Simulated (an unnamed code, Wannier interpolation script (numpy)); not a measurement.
# Strain and the Hall conductivities of WC

Aim: follow the Hall conductivities of WC as the cell is strained.

Main program and level: unnamed code; PBE, plane waves, spinors with spin–orbit coupling; Wannier interpolation.

### 1. The structure

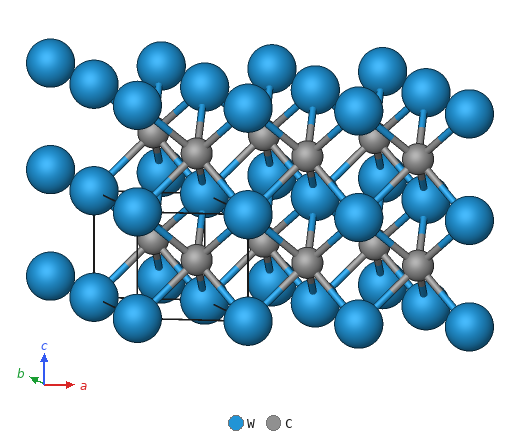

The starting structure, seen slightly off an axis (tungsten blue, carbon grey). 3×2×2 cells are drawn. Bonds to atoms that aren't drawn are left out. Some periodic images of atoms are drawn too.

The cell is taken from the Crystallography Open Database. 

### 2. Self-consistent run, the unnamed code

Without spin–orbit coupling the spin Hall conductivity of a non-magnetic crystal vanishes, so the run uses two-component states. It also sets the energy scale for the windows of the Wannier step. A path through the zone is solved too, as a test for the model.

The input, input.yaml:

```yaml
crystal:
  lattice:
    - [2.9065, 0.0, 0.0]
    - [-1.45325, 2.5171028361, 0.0]
    - [0.0, 0.0, 2.8366]
  atoms:
    - { symbol: W, position: [0.0, 0.0, 0.0] }
    - { symbol: C, position: [0.6666666667, 0.3333333333, 0.5] }
kpoints:
  mp_grid: { grid: [8, 8, 7] }
  band_path:
    path:
      - [0.0, 0.0, 0.0]
      - [0.5, 0.0, 0.0]
      - [0.3333333333, 0.3333333333, 0.0]
      - [0.0, 0.0, 0.0]
      - [0.0, 0.0, 0.5]
      - [0.5, 0.0, 0.5]
    npoints: 15
scf:
  occupations: { method: fermi_dirac, width: 0.05 }
  n_extra_bands: 18
  max_iter: 120
hamiltonian:
  xc: pbe
magnetization:
  noncollinear: true
  spin_orbit: true
output:
  write_bands: true
  eigenvalues: true
checkpoint:
  write: ck
```

The run is started by

```bash
dft run input.yaml --threads 2 --pin off --max-ram 5120MiB --backend cpu --events-out ev --progress --plain --runs-dir out
```

Numbers of over 12 decimals in the logs are rounded to 6 here.

What it wrote:

```text
scf.n_extra_bands = 18 over 18 filled bands (N_el = 18.0): the run solves 36 bands
Engine: dft, aarch64-unknown-linux-gnu
Pseudopotentials: kind: paw_fr
Pseudopotential: W, paw_fr, valence charge 14, recommended cutoff 420 eV (normal), W.paw#standard-fr
Pseudopotential: C, paw_fr, valence charge 4, recommended cutoff 420 eV (normal), C.paw#standard-fr
Functional definition: PBE
[...]
k-point 0: bands = [... 14 lower, 17.4076, 17.4076, 20.6417, 20.6417, 23.6556, 23.6556, 24.0483, 24.0483, ... 14 higher]
  k-point 1: bands = [... 14 lower, 17.6221, 17.6221, 20.6970, 20.6970, 22.4116, 22.4568, 22.4568, 22.8815, ... 14 higher]
  k-point 2: bands = [... 14 lower, 18.1317, 18.1317, 20.6126, 20.8693, 20.8693, 21.1677, 22.0455, 22.0455, ... 14 higher]
  k-point 39: bands = [... 14 lower, 18.3191, 18.5573, 19.8591, 20.0679, 24.9268, 24.9944, 26.8610, 26.9383, ... 14 higher]
[key lines of the parts left out:]
SCF converged after 7 iterations
Magnetization: |M| = 0.0000 μB,  M = (+0.0000, +0.0000, +0.0000) μB
Free energy (F): -10660.677896 eV
Fermi energy:    20.704637 eV
```

Elapsed: 11 s, on 2 threads of Arm Neoverse N1, shared host; peak memory 0.36 GiB.

This step gave:

```
Fermi energy : 20.70 eV
```

The run, held to time reversal, converged; its Fermi energy lies at 20.70 eV on this program's zero.

### 3. Overlaps and projections

The dense sums are done on a tight-binding model made from this coarse mesh. The frozen window covers the Fermi energy, where the model has to be best; the outer window reaches high to give the trial orbitals states to project on.

Trial orbitals: W 6s, W 6p, W 5d, C 2s and C 2p (26 spinor functions). The windows are counted from the Fermi energy of the run before: outer to 48.0 eV above it, frozen to 3.0 eV.

input.yaml, the sections that differ from step 2:

```yaml
kpoints:
  mp_grid: { grid: [8, 8, 7] }
checkpoint:
  read: ck
output:
  wannier:
    kmesh: [5, 5, 5]
    projections:
      - { species: W, l: s, shell: 6 }
      - { species: W, l: p, shell: 6 }
      - { species: W, l: d, shell: 5 }
      - { species: C, l: s, shell: 2 }
      - { species: C, l: p, shell: 2 }
    seedname: w
    disentanglement: { window: [6.0, 68.7], frozen_window: [6.0, 23.7] }
# crystal, scf, hamiltonian, magnetization: as in step 2
```

What it wrote:

```text
W: the file doesn't list 6p, so it is added from the neutral free atom; the dataset's partial waves leave at most 4.2e-4 of an orbital's norm unspanned inside its sphere
[...]
Crystal: 2 atoms, lattice volume = 20.752 Å³
Basis set: ecut = 420 eV, 405 PW (Γ)
Bands: 36, of which v1, the nominal top of the filled ones, is band 18 counted from 1 (17 counted from 0)
[...]
k-point 0: bands = [... 14 lower, 17.4076, 17.4076, 20.6417, 20.6417, 23.6556, 23.6556, 24.0483, 24.0483, ... 14 higher]
  k-point 1: bands = [... 14 lower, 17.6221, 17.6221, 20.6970, 20.6970, 22.4116, 22.4568, 22.4568, 22.8816, ... 14 higher]
  k-point 2: bands = [... 14 lower, 18.1317, 18.1317, 20.6126, 20.8694, 20.8694, 21.1677, 22.0455, 22.0455, ... 14 higher]
  k-point 39: bands = [... 14 lower, 18.3191, 18.5572, 19.8592, 20.0679, 24.9268, 24.9944, 26.8611, 26.9383, ... 14 higher]
[key lines of the parts left out:]
SCF converged after 2 iterations
Magnetization: |M| = 0.0000 μB,  M = (+0.0000, +0.0000, +0.0000) μB
Free energy (F): -10660.677896 eV
Fermi energy:    20.704658 eV
```

Run time: 29 s. Hardware: 2 threads; peak memory 0.61 GiB.

The run wrote the overlaps, projections and energies for the next step.

### 4. Interpolation on dense meshes

Now the model is summed over the zone. Several meshes show the convergence; the finer ones use the symmetry of the state to skip equivalent points.

A script picks the subspace from the projections, lowers the spread by a short descent, and takes spin and orbital operators from the orthonormalised projections. Pairs of states closer than 0.02 eV are damped in the spin and orbital sums (the key broadening serves the optics alone). Meshes are rounded to multiples of the Wannier mesh, and the results are averaged over the point group, which imposes its zeros and equalities. The tops of the windows are set anew from the energies on the Wannier mesh. 

The input, berry.in:

```
seed = w
model = projections
fermi_energy = 20.70464
temperature = 100
threads = 2
electrons = 10
meshes = 25 25 25  55 55 55  80 80 80
reduce_mesh = true
outer_window = 6.0 67.79
frozen_window = 6.0 23.70
subspace_iterations = 15
spread_steps = 150
start = atomic
broadening = 0.1
plane = -0.5 -0.5 -0.0  1 0 0  0 1 0
plane_points = 61
node_window = 0.2
node_mesh = 14
bands_file = bands.tsv
path = 0 0 0  0.5 0 0  0.33333333 0.33333333 0  0 0 0  0 0 0.5  0.5 0 0.5
check_window = 1.5
```

The run is started by

```bash
python berry.py berry.in
```

What it wrote:

```text
Wannier interpolation of Berry-phase quantities

 bands 66, functions 26, k-points 125 (5 5 5), neighbours 8
 states in the outer window: 50 to 57; frozen: 10 to 14
 subspace: Omega_I = 18.1594 A^2 after 15 iterations; least singular value of the projections 6.42e-02; spread descent 150 steps; share on the trial orbitals 0.9880
 total spread 23.2785 A^2
   n      centre (A)                     spread (A^2)
   1    0.2477   -0.5116   -0.1948     1.0866
   2   -0.2574   -0.4860   -0.2184     1.0989
   3    0.2376   -0.3301    0.5307     1.0678
   4   -0.3608   -0.2951    0.4809     1.0561
   5   -0.6090   -0.3389   -0.3740     1.0646
   6    0.5322   -0.2536   -0.4308     1.0474
[...]
sums are averaged over 24 operations of the point group (12 with time reversal)
 Fermi level of the model for 10 electrons at 100 K: 20.6293 eV (-75 meV from the typed one)

 bands on the path within 1.5 eV of the Fermi level: miss against the run's own, r.m.s. 20.5 meV, largest 127 meV (386 levels)
 model ready after 36 s

 anomalous Hall conductivity at the Fermi level (S/cm)
   mesh            T = 0: yz          zx          xy    |  T: yz          zx          xy       seconds   points summed
   25   25   25          0.0         0.0         0.0  |         0.0         0.0         0.0      17.7     15625
   55   55   55          0.0         0.0         0.0  |         0.0         0.0         0.0      13.6     12000
   80   80   80          0.0         0.0         0.0  |         0.0         0.0         0.0      38.2     33750
 mesh 25 25 25: spin Hall z:xy x:yz y:zx     -76.5     -33.2      28.4; orbital    3382.2    2293.1    2352.8; Nernst   0.000   0.000   0.000
 mesh 55 55 55: spin Hall z:xy x:yz y:zx     -99.0    -155.3      81.3; orbital    3383.9    2301.9    2318.1; Nernst   0.000   0.000   0.000
 mesh 80 80 80: spin Hall z:xy x:yz y:zx    -105.5    -130.3      51.9; orbital    3380.9    2300.7    2325.7; Nernst   0.000   0.000   0.000
 largest part removed by the averaging on the shifted mesh 25 25 25 (noise of model and mesh): ahc 20, shc 66, ohc 26

 at the Fermi level, T = 100 K: states below 9.999, density of states 0.293 /eV a cell
[...]
plasma energies xx yy zz (eV):    3.141    3.141    2.918
[...]
spin Hall conductivity ((hbar/e) S/cm); rows current, columns field
   x         0.0        0.0        0.0
             0.0        0.0     -130.3
             0.0      -51.9        0.0
   y         0.0        0.0      130.3
             0.0        0.0        0.0
            51.9        0.0        0.0
   z         0.0     -105.5        0.0
           105.5        0.0        0.0
             0.0        0.0        0.0
 orbital (atom-centred) Hall conductivity ((hbar/e) S/cm); rows current, columns field
   x         0.0        0.0        0.0
             0.0        0.0     2300.7
             0.0    -2325.7        0.0
   y         0.0        0.0    -2300.7
             0.0        0.0        0.0
          2325.7        0.0        0.0
   z         0.0     3380.9        0.0
         -3380.9        0.0        0.0
             0.0        0.0        0.0
[...]
curvature map on 61 x 61 points: largest |Omega| x y z (A^2)        1.0        0.8        8.6

 touching points of neighbouring bands within 0.2 eV: 7 found (2 s; the search isn't exhaustive)
    k (fractional)              lower band  E-EF (eV)  Chern number
   0.0080   0.0081   0.0205        9      -0.011 line or unresolved
  -0.0016   0.0004  -0.3694       10      -0.181 line or unresolved
  -0.0011   0.0003   0.3704       10      -0.184 line or unresolved
  -0.1299   0.1292  -0.4978       11       0.049 line or unresolved
   0.4406  -0.4504  -0.4994        9       0.021 line or unresolved
  -0.3348  -0.3307  -0.0600        9      -0.072       -1
   0.3346   0.3341  -0.0537        9      -0.005       +1

 done after 113 s
```

Wall time 1.9 min (2 threads); peak memory 0.38 GiB.

Counting electrons on the dense mesh moves the Fermi energy by -75 meV from the typed one; the mesh and smearing of the self-consistent run and the miss of the model all enter. All sums of the script use the moved value.

The model follows the run's bands within 1.5 eV of the Fermi energy to 21 meV r.m.s. and 127 meV at worst, inside the 50 and 400 meV that were set as limits.

On the meshes from coarse to fine the spin Hall component z:xy at 100 K reads -76, -99 and -106 (hbar/e) S/cm. The last step changes it by about 6 %.

T = 100 K, mesh [80, 80, 80]. The spin Hall conductivity by shift of the Fermi energy, zero at the neutral filling; values in (hbar/e) S/cm:

```csv
shift of the Fermi energy (eV),z:xy,x:yz,y:zx
-1.50,-301,178,-256
-1.25,-259,-57,147
-1.00,-393,-165,177
-0.75,-690,-258,168
-0.50,-687,-342,51.3
-0.25,-520,-208,81.3
0.00,-105,-130,51.9
0.25,54,-106,-111
0.50,195,-86.8,-158
0.75,117,9.6,-19.3
1.00,78.8,75.8,51.2
1.25,157,140,98.7
1.50,188,218,90.1
```

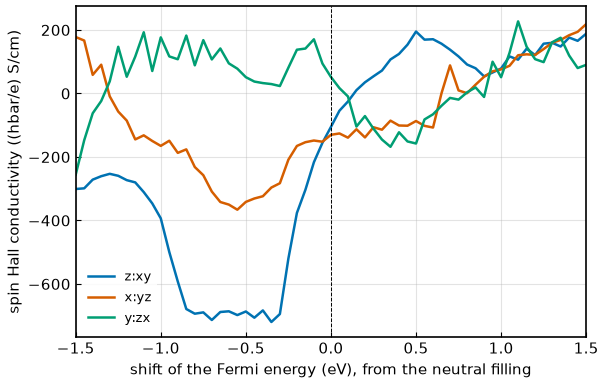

Spin Hall conductivity, plotted against shift of the Fermi energy.

### 5. The state with spin–orbit coupling, the unnamed code

The cell is changed (axial strain +0.080, counted from the unstrained cell), and the chain is run anew.

The cell differs from the one that the last finished run ended in (a 2.906 → 2.797 Å, b 2.907 → 2.797 Å, c 2.837 → 3.064 Å).

input.yaml, the sections that differ from step 3:

```yaml
crystal:
  lattice:
    - [2.79678093, 0.0, 0.0]
    - [-1.39839046, 2.42208333, 0.0]
    - [0.0, 0.0, 3.063528]
  atoms:
    - { symbol: W, position: [0.0, 0.0, 0.0] }
    - { symbol: C, position: [0.6666666667, 0.3333333333, 0.5] }
kpoints:
  mp_grid: { grid: [9, 9, 7] }
  band_path:
    path:
      - [0.0, 0.0, 0.0]
      - [0.5000000005, 5.0e-10, 0.0]
      - [0.3333333337, 0.3333333334, 0.0]
      - [0.0, 0.0, 0.0]
      - [0.0, 0.0, 0.5]
      - [0.5000000005, 5.0e-10, 0.5]
    npoints: 15
output:
  write_bands: true
  eigenvalues: true
checkpoint:
  write: ck
# scf, hamiltonian, magnetization: as in step 3
```

The run is started by

```bash
dft run input.yaml --threads 2 --pin off --max-ram 5120MiB --backend cpu --events-out ev --progress --plain --runs-dir out
```

What it wrote:

```text
[...]
Crystal: 2 atoms, lattice volume = 20.752 Å³
Basis set: ecut = 420 eV, 395 PW (Γ)
Bands: 36, of which v1, the nominal top of the filled ones, is band 18 counted from 1 (17 counted from 0)
Symmetry: 12 space group operations + 12 with time reversal
[...]
k-points: 48 of 567 (time reversal used)
Projection manifold: j_resolved (fully-relativistic pseudo-atomic orbitals)
[...]
k-point 0: bands = [... 14 lower, 18.2406, 18.2406, 19.5918, 19.5918, 23.5964, 23.5964, 23.9951, 23.9951, ... 14 higher]
  k-point 1: bands = [... 14 lower, 18.4195, 18.4195, 19.8534, 19.8534, 22.6816, 22.6992, 22.6992, 23.1282, ... 14 higher]
  k-point 2: bands = [... 14 lower, 18.8979, 18.8979, 20.7275, 20.7275, 21.1634, 21.4750, 21.4750, 21.6497, ... 14 higher]
  k-point 47: bands = [... 14 lower, 18.1459, 18.3613, 19.6659, 19.7075, 24.5725, 24.6385, 26.7452, 26.7606, ... 14 higher]
[key lines of the parts left out:]
SCF converged after 8 iterations
Magnetization: |M| = 0.0000 μB,  M = (+0.0000, +0.0000, +0.0000) μB
Free energy (F): -10660.259634 eV
Fermi energy:    20.722534 eV
```

It took 13 s on 2 threads; peak memory 0.38 GiB.

This step gave:

```yaml
fermi_energy: 20.72 eV
```

The run, held to time reversal, converged; its Fermi energy lies at 20.72 eV on this program's zero.

### 6. Wannier functions

The Wannier step is made anew for this run.

Trial orbitals: W 6s, W 6p, W 5d, C 2s and C 2p (26 spinor functions). The windows are counted from the Fermi energy of the run before: outer to 48.0 eV above it, frozen to 3.0 eV.

input.yaml, the sections that differ from step 5:

```yaml
kpoints:
  mp_grid: { grid: [9, 9, 7] }
checkpoint:
  read: ck
output:
  wannier:
    kmesh: [6, 6, 5]
    projections:
      - { species: W, l: s, shell: 6 }
      - { species: W, l: p, shell: 6 }
      - { species: W, l: d, shell: 5 }
      - { species: C, l: s, shell: 2 }
      - { species: C, l: p, shell: 2 }
    seedname: w
    disentanglement: { window: [6.04, 68.72], frozen_window: [6.04, 23.72] }
# crystal, scf, hamiltonian, magnetization: as in step 5
```

What it wrote:

```text
[...]
Crystal: 2 atoms, lattice volume = 20.752 Å³
Basis set: ecut = 420 eV, 395 PW (Γ)
Bands: 36, of which v1, the nominal top of the filled ones, is band 18 counted from 1 (17 counted from 0)
Symmetry: 12 space group operations + 12 with time reversal
[...]
k-points: 48 of 567 (time reversal used)
Projection manifold: j_resolved (fully-relativistic pseudo-atomic orbitals)
[...]
k-point 0: bands = [... 14 lower, 18.2407, 18.2407, 19.5918, 19.5918, 23.5964, 23.5964, 23.9952, 23.9952, ... 14 higher]
  k-point 1: bands = [... 14 lower, 18.4195, 18.4195, 19.8534, 19.8534, 22.6816, 22.6992, 22.6992, 23.1283, ... 14 higher]
  k-point 2: bands = [... 14 lower, 18.8979, 18.8979, 20.7275, 20.7275, 21.1634, 21.4751, 21.4751, 21.6497, ... 14 higher]
  k-point 47: bands = [... 14 lower, 18.1458, 18.3613, 19.6659, 19.7075, 24.5725, 24.6386, 26.7452, 26.7606, ... 14 higher]
[key lines of the parts left out:]
SCF converged after 2 iterations
Magnetization: |M| = 0.0000 μB,  M = (+0.0000, +0.0000, +0.0000) μB
Free energy (F): -10660.259634 eV
Fermi energy:    20.722528 eV
```

Wall time 40 s (2 threads); peak memory 0.75 GiB.

The run wrote the overlaps, projections and energies for the next step.

### 7. Sums over the zone

The script again builds its own model from the overlaps and sums it.

The input, berry.in:

```
seed = w
model = projections
fermi_energy = 20.72253
temperature = 100
threads = 2
electrons = 10
meshes = 24 24 20  54 54 45  84 84 70
reduce_mesh = true
outer_window = 6.04 68.42
frozen_window = 6.04 23.72
subspace_iterations = 15
spread_steps = 150
start = atomic
l_leaves_out = 2  # p shells of the metals
broadening = 0.05
plane = -0.0 -0.5 -0.5  0 1 0  0 0 1
plane_points = 61
node_window = 0.2
node_mesh = 14
bands_file = bands.tsv
path = 0 0 0  0.5 5e-10 0  0.33333333 0.33333333 0  0 0 0  0 0 0.5  0.5 5e-10 0.5
check_window = 1.5
```

The run is started by

```bash
python berry.py berry.in
```

What it wrote:

```text
Wannier interpolation of Berry-phase quantities

 bands 68, functions 26, k-points 180 (6 6 5), neighbours 8
 states in the outer window: 52 to 59; frozen: 10 to 14
 subspace: Omega_I = 18.4803 A^2 after 15 iterations; least singular value of the projections 5.62e-02; spread descent 150 steps; share on the trial orbitals 0.9878
 total spread 23.7764 A^2
   n      centre (A)                     spread (A^2)
   1    0.1578   -0.4472   -0.0912     1.0994
   2    0.1582   -0.4474   -0.0912     1.0995
   3    0.0840   -0.3182    0.6042     1.0846
   4    0.0816   -0.3186    0.6056     1.0844
   5   -0.5452   -0.3868   -0.2959     1.1113
   6   -0.5448   -0.3869   -0.2956     1.1108
[...]
sums are averaged over 24 operations of the point group (12 with time reversal)
 Fermi level of the model for 10 electrons at 100 K: 20.6074 eV (-115 meV from the typed one)

 bands on the path within 1.5 eV of the Fermi level: miss against the run's own, r.m.s. 11.2 meV, largest 42 meV (478 levels)
 model ready after 48 s

 anomalous Hall conductivity at the Fermi level (S/cm)
   mesh            T = 0: yz          zx          xy    |  T: yz          zx          xy       seconds   points summed
   24   24   20          0.0         0.0         0.0  |         0.0         0.0         0.0      14.6     11520
   54   54   45          0.0         0.0         0.0  |         0.0         0.0         0.0      12.9     10800
   84   84   70          0.0         0.0         0.0  |         0.0         0.0         0.0      41.1     34560
 mesh 24 24 20: spin Hall z:xy x:yz y:zx     -33.5    -409.8    -279.7; orbital    2464.2    2445.9    2400.1; Nernst   0.000   0.000   0.000
 mesh 54 54 45: spin Hall z:xy x:yz y:zx     -62.2    -245.7    -126.3; orbital    2471.3    2361.0    2398.8; Nernst   0.000   0.000   0.000
 mesh 84 84 70: spin Hall z:xy x:yz y:zx     -68.0    -241.9    -282.9; orbital    2458.8    2394.1    2392.4; Nernst   0.000   0.000   0.000
 largest part removed by the averaging on the shifted mesh 24 24 20 (noise of model and mesh): ahc 9, shc 22, ohc 28

 at the Fermi level, T = 100 K: states below 9.999, density of states 0.231 /eV a cell
[...]
plasma energies xx yy zz (eV):    1.878    1.878    3.840
[...]
spin Hall conductivity ((hbar/e) S/cm); rows current, columns field
   x         0.0        0.0        0.0
             0.0        0.0     -241.9
             0.0      282.9        0.0
   y         0.0        0.0      241.9
             0.0        0.0        0.0
          -282.9        0.0        0.0
   z         0.0      -68.0        0.0
            68.0        0.0        0.0
             0.0        0.0        0.0
 orbital (atom-centred) Hall conductivity ((hbar/e) S/cm); rows current, columns field
   x         0.0        0.0        0.0
             0.0        0.0     2394.1
             0.0    -2392.4        0.0
   y         0.0        0.0    -2394.1
             0.0        0.0        0.0
          2392.4        0.0        0.0
   z         0.0     2458.8        0.0
         -2458.8        0.0        0.0
             0.0        0.0        0.0
[...]
curvature map on 61 x 61 points: largest |Omega| x y z (A^2)       29.9        4.2        8.7

 touching points of neighbouring bands within 0.2 eV: 5 found (2 s; the search isn't exhaustive)
    k (fractional)              lower band  E-EF (eV)  Chern number
   0.0000   0.0000  -0.4000       10      -0.041 line or unresolved
  -0.4116   0.0420  -0.0003        9      -0.061 line or unresolved
   0.0000   0.0000   0.4000       10      -0.041 line or unresolved
   0.5000   0.0000  -0.5000        9      -0.026 line or unresolved
  -0.5000   0.5000  -0.5000        9      -0.025 line or unresolved

 done after 126 s
```

Run time: 2.1 min. Hardware: 2 threads; peak memory 0.55 GiB; 3.4 min of CPU time.

Counting electrons on the dense mesh moves the Fermi energy by -115 meV from the typed one; the mesh and smearing of the self-consistent run and the miss of the model all enter. All sums of the script use the moved value.

The model follows the run's bands within 1.5 eV of the Fermi energy to 11 meV r.m.s. and 42 meV at worst, inside the 50 and 400 meV that were set as limits.

On the meshes from coarse to fine the spin Hall component z:xy at 100 K reads -34, -62 and -68 (hbar/e) S/cm. The last step changes it by about 9 %.

(Part 1 of 2 ends here.)

[Logs and program files are shortened in this print: banners, set-up blocks, solver, clock and traceback lines can be left out without a mark of their own.]

[Logs are printed without paths, hosts, clocks, repeated set-up lines and the standing remarks that a program may print on its own settings, such as how far it seeks lower states.]

[Hosts, paths, dates, database ids (printed as entryN), source tags and the programs' standing remarks are cut or masked in the printed files.]

[Where a cell is said to come from a database of computed structures, the database is the Materials Project.]

[Lattice constants of own cells that a recipe calls measured were typed without a cited source.]
